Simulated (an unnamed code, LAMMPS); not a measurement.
**What do other settings change for amorphous polythiophene (as short chains C22S5H16) at 500 K (86 atoms)?**

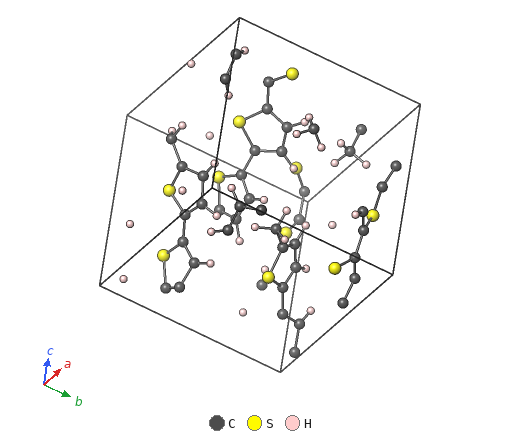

The cell (carbon dark grey, sulfur yellow, hydrogen pink). Bonds to atoms that aren't drawn are left out. Some periodic images of atoms are drawn too.

Density of this cell: 1.15 g/cm³. The cell holds 86 atoms: 44 C, 10 S and 32 H. Cell: a = 10.824 Å, b = 10.824 Å, c = 10.824 Å, α = 90.0°, β = 90.0°, γ = 90.0°. 2 polythiophene chains of 5 units with methyl end groups placed at random, at 1.15 g/cm³; overlaps pushed apart, then 20 ps at 800 K with MMFF94 bonds, angles, torsions, charges and radii (Halgren, J. Comput. Chem. 17, 490 (1996)) in harmonic and 12-6 forms. Snapshot after 30 ps at 500 K and fixed volume.

Geometry: as in the input.

Reference run: Kohn-Sham DFT, PBE+D3(BJ), PAW (set soft_2), plane waves (unnamed code), cutoff 420 eV, Γ point, fixed occupations.

- r.m.s. force component: 1.218 eV/Å
- pressure: 3.398 GPa
- gap (highest filled to lowest empty level): 1.807 eV
- SCF cycles: 10
- time: 11 s on 4 threads of Arm Neoverse V2, shared host

Q: Estimate how much each variant changes the results, and its time and memory.
- support functions low
- k-mesh 2×2×2
- own harder PAW set (820 eV)

Differences are against the plane-wave reference (Kohn-Sham DFT, PBE+D3(BJ), PAW (set soft_2), plane waves), whose r.m.s. force component is 1.22 eV/Å. Energies are set beside the reference only for runs with its functional, potentials and electron count. Times are for 4 threads of Arm Neoverse V2, shared host. The reference's time includes grids, which some other runs skip.

```csv
run,"Δ force, r.m.s. (meV/Å)",share of r.m.s. force (%),Δ energy (meV/atom),Δ pressure (GPa),Δ gap (eV),cycles,time,host memory (GiB)
reference,-,-,-,-,-,10,11 s,1.2
support functions low,4.30,0.353,-3.09,-0.0213,4.0e-4,12,56 s,1.6
k-mesh 2×2×2,13.8,1.13,0.0995,-1.0e-4,-0.129,10,85 s,5.8
own harder PAW set (820 eV),5.62,0.461,-,-0.0206,-8.0e-4,12,32 s,3.1
```

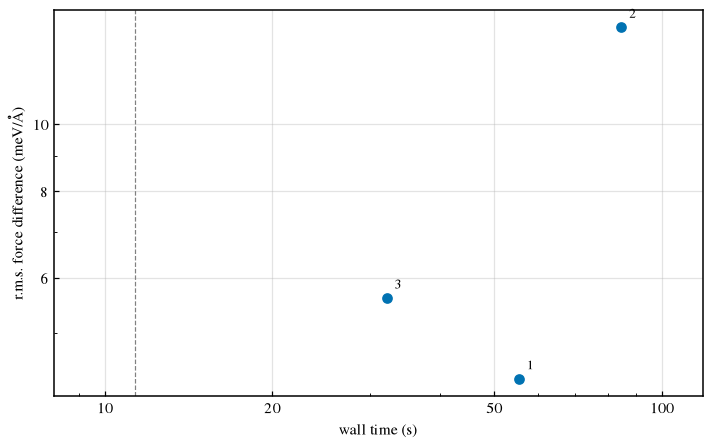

Force difference from the reference against wall time; the dashed line marks the reference's time. Points: 1 support functions low; 2 k-mesh 2×2×2; 3 own harder PAW set (820 eV).

The change to own harder PAW set (820 eV) moves the forces by 5.6 meV/Å r.m.s. (0.46 %). Among numerical settings the force difference runs from 4.3 meV/Å (support functions low) to 14 meV/Å (k-mesh 2×2×2). The tighter setting k-mesh 2×2×2 moves forces by 1.1 %, so the reference isn't converged in that respect. At 86 atoms the run with support functions low takes roughly 4.9 times the time of plane waves (whose run also made extra analyses, so the like-for-like ratio is larger), in 12 SCF cycles against 10. Differences between support functions and plane waves include what basis error the plane-wave run still has. 

[Logs are printed without paths, hosts, clocks, repeated set-up lines and the standing remarks that a program may print on its own settings, such as how far it seeks lower states.]

[Hosts, paths, dates, database ids (printed as entryN), source tags and the programs' standing remarks are cut or masked in the printed files.]

[The MMFF94 radii named for the starting cell were scaled by 0.96; in molecules described by MMFF94, hydrogen bound to N, O or S took a small fixed 12-6 site in their place.]
